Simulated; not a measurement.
## Phonon calculation, with input and output: InAs (part 1 of 2)

InAs (F-43m, 2 atoms in the cell), computed with DFT, r2SCAN, PAW with the program's default frozen-core files, scalar-relativistic; harmonic phonons by finite displacements, no spin polarisation.

The structure derives from an entry of the Crystallography Open Database. It belongs to a series of runs on one base structure; here: PAW files in place of LAPW. Figures and captions count atoms from 1; the log counts them from 0 in places.

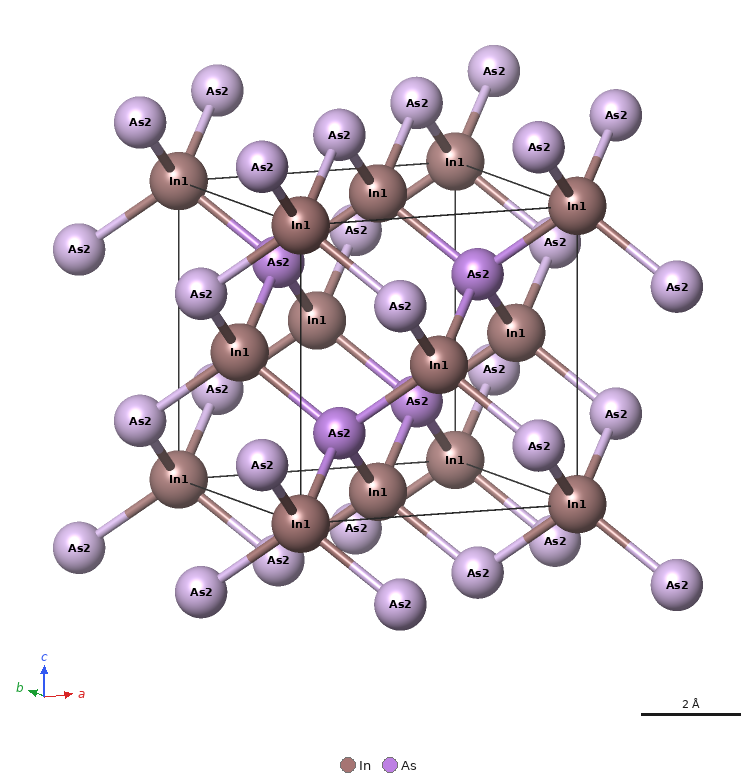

The structure as given in the input (ball-and-stick view of the cell 4 times as large as that of the calculation, set on its symmetry axes, seen slightly off an axis; neighbours outside the cell are drawn fainter; atoms are numbered from 1 in the order of the input). Near neighbours in the crystal (not all of them lie inside the picture): In has 4 As at 2.65 Å; As has 4 In at 2.65 Å.

### The input
```yaml
crystal:
  lattice:
    - [0.0, 3.05459934741, 3.05459934741]
    - [3.05459934741, 0.0, 3.05459934741]
    - [3.05459934741, 3.05459934741, 0.0]
  atoms:
    - { symbol: In, position: [0.0, 0.0, 0.0] }
    - { symbol: As, position: [0.75, 0.75, 0.75] }
kpoints:
  mp_grid: { grid: [12, 12, 12] }
scf:
  occupations: { method: fermi_dirac, width: 0.05 }
hamiltonian:
  xc: r2scan
  pseudopotentials: { kind: paw }
phonons:
  qmesh: [2, 2, 2]
  qpath:
    path:
      - [0.0, 0.0, 0.0]
      - [-0.5, -0.5, 0.0]
      - [-0.375, -0.375, 0.25]
      - [-0.375, 0.0, 0.375]
      - [0.0, 0.0, 0.0]
      - [0.0, 0.0, 0.5]
      - [-0.5, -0.25, 0.25]
      - [-0.5, -0.5, 0.0]
    npoints: 6
  temperatures: { t_min: 0, t_max: 1000, t_step: 100 }
```

Run as:
```bash
dft run input.yaml --threads 1 --pin off --max-ram 3072MiB --backend cpu --events-out ev --progress --plain --runs-dir out
```

### Log
```
Warning: phonons: the dynamical matrix that this run interpolates holds no multipole term above the dipole-dipole one, and a site of this crystal is no centre of inversion, so its interpolated transverse optical and acoustic branches and sound speeds can stay off near Gamma, and the density of states and the thermodynamics with them. What a run solves at a wave vector of phonons.qpoints, Gamma apart, where the deck admits one, is free of this, and under fd what a larger phonons.supercell samples
Engine: dft, x86_64-unknown-linux-gnu
Pseudopotentials: kind: paw
Pseudopotential: In, paw, valence charge 13, recommended cutoff 500 eV (meta_gga), In.paw
Pseudopotential: As, paw, valence charge 15, recommended cutoff 500 eV (meta_gga), As.paw
Functional definition: r2SCAN
  parameter k0 = 0.174
  parameter k1 = 0.065
  parameter a1 = 4.9479
  exchange = r2scan_x(k0 = k0, k1 = k1, a1 = a1)
  correlation = r2scan_c
Crystal: 4 atoms, lattice volume = 114.005 Å³
Basis set: ecut = 500 eV, 2887 PW (Γ), FFT grids on a1, a2, −a1+a2+a3, exchange–correlation on 160×160×225 points (125 copies of the dense FFT grid, shifted against one another)
Bands: 36, of which v1, the nominal top of the filled ones, is band 28 counted from 1 (27 counted from 0)
Symmetry: 16 space group operations
k-points: 100 of 864 (time reversal used)
Non-local potential: In, projectors of the file, l = 0: 2, l = 1: 2, l = 2: 2, l = 3: 2
Non-local potential: As, projectors of the file, l = 0: 2, l = 1: 2, l = 2: 3, l = 3: 1
PAW form: soft (Blöchl's): semilocal exchange-correlation on the pseudo side does not see the compensation charge
PAW frozen core: In, regenerated for the run's functional (the file was generated under x = pbe(κ = 0.804, μ = 0.2195149727645171), c = pbe(β = 0.06672455060314922))
PAW frozen core: As, regenerated for the run's functional (the file was generated under x = pbe(κ = 0.804, μ = 0.2195149727645171), c = pbe(β = 0.06672455060314922))
PAW one-centre angular grid: In, 590 points (default); XC on 289 of its mesh's 2783 points in the sphere
PAW one-centre angular grid: As, 590 points (default); XC on 160 Gauss nodes
Initial density: handed on by an earlier stage of this run
Initial wavefunctions: those handed on with the density
Functional: x = r2scan, c = r2scan; τ floored in thin density (d = 2e-4 eV/Å³)
SCF iter   1: F=—  HF=-20954.359350 eV  |F-HF|=—  |Δ(HF+E_count)|=         —  Δρ=2.43e-7  dr2=3.72e-11  dr2_τ=2.16e-12  ethr=1.12e-12  ⟨swp⟩=3.2  Hψ=10245  notcnv=0
preconditioner: auto → Resta (q_TF=auto, 2.423 Å⁻¹)  ε∞=2.9  [insulator: Δε(μ)=0.928 eV  Ē_g=15.328 eV  σ=0.050 eV  W_gap=0.68  n_scr=28 (ndim 8)  ℏωp=20.9 eV  f_vac=0.105  D(μ)=0.04/eV (n_scr^D=0)  ε∞_Penn≈2.9]
SCF iter   2: F=-20954.359350 eV  HF=-20954.359350 eV  |F-HF|=1.82e-11  |Δ(HF+E_count)|=  4.73e-11  Δρ=1.43e-7  dr2=9.66e-12  dr2_τ=8.28e-13  ethr=1.00e-12  ⟨swp⟩=4.0  Hψ=10175  notcnv=0
SCF 1 converged in 2 iterations: F = -20954.359350 eV  dr2 = 9.66e-12
  greatest PAW one-centre occupation: 0.999 electrons in one spin orbital (limit 2), on the As atom at site 3 (counted from 0), in its partial waves of l = 2
iter 1 solved again at ethr=1.00e-12 eV; its pass at ethr=3.10e-3 eV (dr2=9.65e-12 eV) is discarded
SCF iter   1: F=—  HF=-20954.359350 eV  |F-HF|=—  |Δ(HF+E_count)|=         —  Δρ=1.43e-7  dr2=9.66e-12  dr2_τ=8.27e-13  ethr=1.00e-12  ⟨swp⟩=2.3  Hψ=15270  notcnv=0
SCF iter   2: F=-20954.359350 eV  HF=-20954.359350 eV  |F-HF|=1.82e-11  |Δ(HF+E_count)|=  2.91e-11  Δρ=8.52e-8  dr2=3.69e-12  dr2_τ=2.82e-13  ethr=1.00e-12  ⟨swp⟩=3.7  Hψ=9435  notcnv=0
SCF 2 converged in 2 iterations: F = -20954.359350 eV  dr2 = 3.69e-12
Crystal: 2 atoms, lattice volume = 57.002 Å³
Basis set: ecut = 500 eV, 1459 PW (Γ), exchange–correlation on 128×128×128 points (64 copies of the dense FFT grid, shifted against one another)
Bands: 18, of which v1, the nominal top of the filled ones, is band 14 counted from 1 (13 counted from 0)
Symmetry: 24 space group operations
k-points: 72 of 1728 (time reversal used)
Initial density: read from a saved state, or passed on in memory by an earlier SCF of this step, an earlier step, the calling program or the single point that the run made first
Initial wavefunctions: pseudopotential atomic-orbital guess
iter 1 solved again at ethr=1.06e-7 eV; its pass at ethr=3.10e-3 eV (dr2=2.97e-5 eV) is discarded
SCF iter   1: F=—  HF=-10477.179620 eV  |F-HF|=—  |Δ(HF+E_count)|=         —  Δρ=4.83e-7  dr2=6.16e-11  dr2_τ=7.25e-12  ethr=1.06e-7  ⟨swp⟩=2.9  Hψ=9687  notcnv=0
eigensolver tolerance schedule: the retry pair's looser diagonalisation over-reported the residual by 481890.87 of it (diagonalisation noise at an unbounded share of the residual, at the tolerance the schedule requests for it); recorded, not acted on — ethr = c·dr2/N_el stays at c = 1.0e-1
preconditioner: auto → none  [insulator: Δε(μ)=0.928 eV  Ē_g=15.331 eV  σ=0.050 eV  W_gap=0.68  n_scr=14 (ndim 8)  ℏωp=20.9 eV  f_vac=0.105  D(μ)=0.02/eV (n_scr^D=0)  ε∞_Penn≈2.9]
SCF iter   2: F=-10477.179620 eV  HF=-10477.179620 eV  |F-HF|=2.91e-11  |Δ(HF+E_count)|=   5.76e-8  Δρ=1.55e-7  dr2=8.44e-12  dr2_τ=6.00e-12  ethr=1.00e-12  ⟨swp⟩=6.1  Hψ=5835  notcnv=0
SCF 3 converged in 2 iterations: F = -10477.179620 eV  dr2 = 8.44e-12
  greatest PAW one-centre occupation: 0.999 electrons in one spin orbital (limit 2), on the As atom at site 1 (counted from 0), in its partial waves of l = 2
k-points: 280 of 1728 (irreducible under 4 space group operations, time reversal used)
iter 1 solved again at ethr=8.59e-8 eV; its pass at ethr=3.10e-3 eV (dr2=2.41e-5 eV) is discarded
SCF iter   1: F=—  HF=-10477.179514 eV  |F-HF|=—  |Δ(HF+E_count)|=         —  Δρ=2.11e-5  dr2=3.19e-7  dr2_τ=3.92e-9  ethr=8.59e-8  ⟨swp⟩=2.9  Hψ=34273  notcnv=0  defer=550
preconditioner: auto → none  [insulator: Δε(μ)=0.082 eV  Ē_g=15.331 eV  n_scr=14 (ndim 8)  ℏωp=20.9 eV  f_vac=0.105  ε∞_Penn≈2.9]
SCF iter   2: F=—  HF=-10477.179514 eV  |F-HF|=—  |Δ(HF+E_count)|=   2.44e-7  Δρ=1.19e-5  dr2=4.13e-8  dr2_τ=1.38e-9  ethr=1.14e-9  ⟨swp⟩=2.4  Hψ=7996  notcnv=0  defer=405
SCF iter   3: F=—  HF=-10477.179514 eV  |F-HF|=—  |Δ(HF+E_count)|=   9.46e-9  Δρ=3.51e-6  dr2=6.42e-9  dr2_τ=1.21e-10  ethr=1.47e-10  ⟨swp⟩=2.7  Hψ=9161  notcnv=0  defer=397
SCF iter   4: F=—  HF=-10477.179514 eV  |F-HF|=—  |Δ(HF+E_count)|=  6.09e-10  Δρ=6.28e-7  dr2=1.28e-10  dr2_τ=3.03e-12  ethr=2.29e-11  ⟨swp⟩=3.0  Hψ=8962  notcnv=0  defer=403
SCF iter   5: F=-10477.179514 eV  HF=-10477.179514 eV  |F-HF|=3.64e-12  |Δ(HF+E_count)|=  5.09e-11  Δρ=1.18e-7  dr2=3.41e-12  dr2_τ=1.79e-13  ethr=1.00e-12  ⟨swp⟩=4.7  Hψ=16097  notcnv=0
SCF 4 converged in 5 iterations: F = -10477.179514 eV  dr2 = 3.41e-12
NSCF: frozen V_eff on 20 k-points
DFPT response loops at Γ: preconditioner auto → Resta (q_TF=auto, 2.423 Å⁻¹)  ε∞=27.1 (no band partly filled); β = 1.00, the filter's whole step (`scf.mixing.beta` (0.50) is not read by the response loops at its default; to damp them type it under 1.00, their step now; it binds the ground state too); Broyden in place of MSR1
── the response to a field inside a basis, on 14×14×14 k-points: an SCF that follows is theirs, and a resumed run solves both again ──
Bands: 15, of which v1, the nominal top of the filled ones, is band 14 counted from 1 (13 counted from 0)
k-points: 280
Initial wavefunctions: pseudopotential atomic-orbital guess (no wavefunctions were taken with the density)
Eigensolver: Dense (280 Hₖ)
SCF iter   1: F=—  HF=-10477.177529 eV  |F-HF|=—  |Δ(HF+E_count)|=         —  Δρ=1.22e-4  dr2=2.52e-6  dr2_τ=2.60e-6  ethr=1.00e-1
preconditioner: auto → none  [insulator: Δε(μ)=0.087 eV  Ē_g=13.012 eV  n_scr=14 (ndim 8)  ℏωp=20.9 eV  f_vac=0.105  ε∞_Penn≈3.6]
SCF iter   2: F=—  HF=-10477.177536 eV  |F-HF|=—  |Δ(HF+E_count)|=   6.64e-6  Δρ=5.48e-5  dr2=5.92e-7  dr2_τ=1.46e-7  ethr=8.99e-9
SCF iter   3: F=—  HF=-10477.177537 eV  |F-HF|=—  |Δ(HF+E_count)|=   1.18e-6  Δρ=1.95e-5  dr2=1.33e-7  dr2_τ=1.55e-8  ethr=2.12e-9
SCF iter   4: F=-10477.177537 eV  HF=-10477.177537 eV  |F-HF|=3.27e-9  |Δ(HF+E_count)|=   1.50e-7  Δρ=3.00e-6  dr2=3.35e-9  dr2_τ=3.71e-10  ethr=4.74e-10
SCF 1 converged in 4 iterations: F = -10477.177537 eV  dr2 = 3.35e-9
DFPT response loops at Γ: preconditioner auto → Resta (q_TF=auto, 2.423 Å⁻¹)  ε∞=26.2 (no band partly filled); β = 1.00, the filter's whole step (`scf.mixing.beta` (0.50) is not read by the response loops at its default; to damp them type it under 1.00, their step now; it binds the ground state too); Broyden in place of MSR1
Symmetry: 4 space group operations
k-points: 172 of 864 (time reversal used)
iter 1 solved again at ethr=8.86e-9 eV; its pass at ethr=3.10e-3 eV (dr2=4.96e-6 eV) is discarded
SCF iter   1: F=—  HF=-20954.359319 eV  |F-HF|=—  |Δ(HF+E_count)|=         —  Δρ=3.14e-5  dr2=1.42e-6  dr2_τ=9.68e-8  ethr=8.86e-9  ⟨swp⟩=3.0  Hψ=27051  notcnv=0  defer=421
SCF iter   2: F=—  HF=-20954.359320 eV  |F-HF|=—  |Δ(HF+E_count)|=   8.86e-7  Δρ=1.93e-5  dr2=4.96e-7  dr2_τ=1.08e-8  ethr=2.53e-9  ⟨swp⟩=2.0  Hψ=6938  notcnv=0  defer=421
SCF iter   3: F=—  HF=-20954.359320 eV  |F-HF|=—  |Δ(HF+E_count)|=   2.98e-7  Δρ=4.10e-6  dr2=2.47e-8  dr2_τ=2.88e-9  ethr=8.86e-10  ⟨swp⟩=2.0  Hψ=7889  notcnv=0  defer=421
SCF iter   4: F=—  HF=-20954.359320 eV  |F-HF|=—  |Δ(HF+E_count)|=   9.49e-9  Δρ=1.20e-6  dr2=1.55e-9  dr2_τ=3.68e-11  ethr=4.41e-11  ⟨swp⟩=2.0  Hψ=8833  notcnv=0  defer=421
SCF iter   5: F=—  HF=-20954.359320 eV  |F-HF|=—  |Δ(HF+E_count)|=   1.47e-9  Δρ=4.69e-7  dr2=3.52e-10  dr2_τ=6.55e-12  ethr=2.77e-12  ⟨swp⟩=2.0  Hψ=10560  notcnv=0  defer=421
SCF iter   6: F=—  HF=-20954.359320 eV  |F-HF|=—  |Δ(HF+E_count)|=  1.82e-11  Δρ=1.48e-7  dr2=2.57e-11  dr2_τ=1.90e-12  ethr=1.00e-12  ⟨swp⟩=2.0  Hψ=10560  notcnv=0  defer=421
SCF iter   7: F=-20954.359320 eV  HF=-20954.359320 eV  |F-HF|=7.28e-12  |Δ(HF+E_count)|=  3.64e-11  Δρ=3.99e-8  dr2=1.47e-12  dr2_τ=2.78e-13  ethr=1.00e-12  ⟨swp⟩=5.9  Hψ=24803  notcnv=0
SCF 2 converged in 7 iterations: F = -20954.359320 eV  dr2 = 1.47e-12
Symmetry: 2 space group operations
k-points: 242 of 864 (time reversal used)
iter 1 solved again at ethr=9.18e-9 eV; its pass at ethr=3.10e-3 eV (dr2=5.14e-6 eV) is discarded
SCF iter   1: F=—  HF=-20954.359328 eV  |F-HF|=—  |Δ(HF+E_count)|=         —  Δρ=3.39e-5  dr2=1.54e-6  dr2_τ=1.03e-7  ethr=9.18e-9  ⟨swp⟩=3.0  Hψ=38108  notcnv=0  defer=588
SCF iter   2: F=—  HF=-20954.359328 eV  |F-HF|=—  |Δ(HF+E_count)|=   6.41e-7  Δρ=1.87e-5  dr2=3.55e-7  dr2_τ=1.64e-8  ethr=2.75e-9  ⟨swp⟩=2.0  Hψ=12319  notcnv=0  defer=588
SCF iter   3: F=—  HF=-20954.359329 eV  |F-HF|=—  |Δ(HF+E_count)|=   2.98e-7  Δρ=5.45e-6  dr2=3.14e-8  dr2_τ=2.33e-9  ethr=6.34e-10  ⟨swp⟩=2.0  Hψ=11164  notcnv=0  defer=588
SCF iter   4: F=—  HF=-20954.359329 eV  |F-HF|=—  |Δ(HF+E_count)|=   3.23e-8  Δρ=8.43e-7  dr2=8.96e-10  dr2_τ=4.91e-11  ethr=5.60e-11  ⟨swp⟩=2.0  Hψ=12453  notcnv=0  defer=588
SCF iter   5: F=—  HF=-20954.359329 eV  |F-HF|=—  |Δ(HF+E_count)|=   1.01e-9  Δρ=1.93e-7  dr2=3.58e-11  dr2_τ=1.51e-12  ethr=1.60e-12  ⟨swp⟩=2.0  Hψ=12306  notcnv=0  defer=588
SCF iter   6: F=-20954.359329 eV  HF=-20954.359329 eV  |F-HF|=0.00e0  |Δ(HF+E_count)|=  5.82e-11  Δρ=4.43e-8  dr2=2.32e-12  dr2_τ=1.85e-13  ethr=1.00e-12  ⟨swp⟩=6.0  Hψ=37371  notcnv=0
SCF 3 converged in 6 iterations: F = -20954.359329 eV  dr2 = 2.32e-12
k-points: 260 of 864 (time reversal used)
iter 1 solved again at ethr=1.57e-9 eV; its pass at ethr=3.10e-3 eV (dr2=8.80e-7 eV) is discarded
SCF iter   1: F=—  HF=-20954.359322 eV  |F-HF|=—  |Δ(HF+E_count)|=         —  Δρ=3.09e-5  dr2=9.16e-7  dr2_τ=8.43e-8  ethr=1.57e-9  ⟨swp⟩=3.0  Hψ=46116  notcnv=0  defer=492
SCF iter   2: F=—  HF=-20954.359323 eV  |F-HF|=—  |Δ(HF+E_count)|=   9.15e-7  Δρ=1.84e-5  dr2=2.99e-7  dr2_τ=9.03e-9  ethr=1.57e-9  ⟨swp⟩=2.5  Hψ=12900  notcnv=0  defer=492
SCF iter   3: F=—  HF=-20954.359324 eV  |F-HF|=—  |Δ(HF+E_count)|=   3.14e-7  Δρ=3.80e-6  dr2=1.53e-8  dr2_τ=1.48e-9  ethr=5.35e-10  ⟨swp⟩=2.4  Hψ=13100  notcnv=0  defer=492
SCF iter   4: F=—  HF=-20954.359324 eV  |F-HF|=—  |Δ(HF+E_count)|=   1.37e-8  Δρ=8.66e-7  dr2=9.25e-10  dr2_τ=2.45e-11  ethr=2.72e-11  ⟨swp⟩=2.0  Hψ=13378  notcnv=0  defer=492
SCF iter   5: F=—  HF=-20954.359324 eV  |F-HF|=—  |Δ(HF+E_count)|=   1.06e-9  Δρ=1.66e-7  dr2=3.62e-11  dr2_τ=1.15e-12  ethr=1.65e-12  ⟨swp⟩=2.8  Hψ=15636  notcnv=0  defer=492
SCF iter   6: F=—  HF=-20954.359324 eV  |F-HF|=—  |Δ(HF+E_count)|=  2.91e-11  Δρ=7.09e-8  dr2=9.68e-12  dr2_τ=2.24e-13  ethr=1.00e-12  ⟨swp⟩=6.0  Hψ=41001  notcnv=0
SCF iter   7: F=-20954.359324 eV  HF=-20954.359324 eV  |F-HF|=0.00e0  |Δ(HF+E_count)|=  7.28e-12  Δρ=2.38e-8  dr2=5.85e-13  dr2_τ=1.49e-14  ethr=1.00e-12  ⟨swp⟩=5.8  Hψ=38027  notcnv=0
SCF 4 converged in 7 iterations: F = -20954.359324 eV  dr2 = 5.85e-13
iter 1 solved again at ethr=1.00e-12 eV; its pass at ethr=3.10e-3 eV (dr2=3.52e-10 eV) is discarded
```

Run time: the r2SCAN phonon run behind this needed 13 min (wall time) on one thread of Intel Xeon 6975P-C (Granite Rapids), with a peak memory of 2.1 GiB. The host was shared, so the time is rough. The program was a development build.
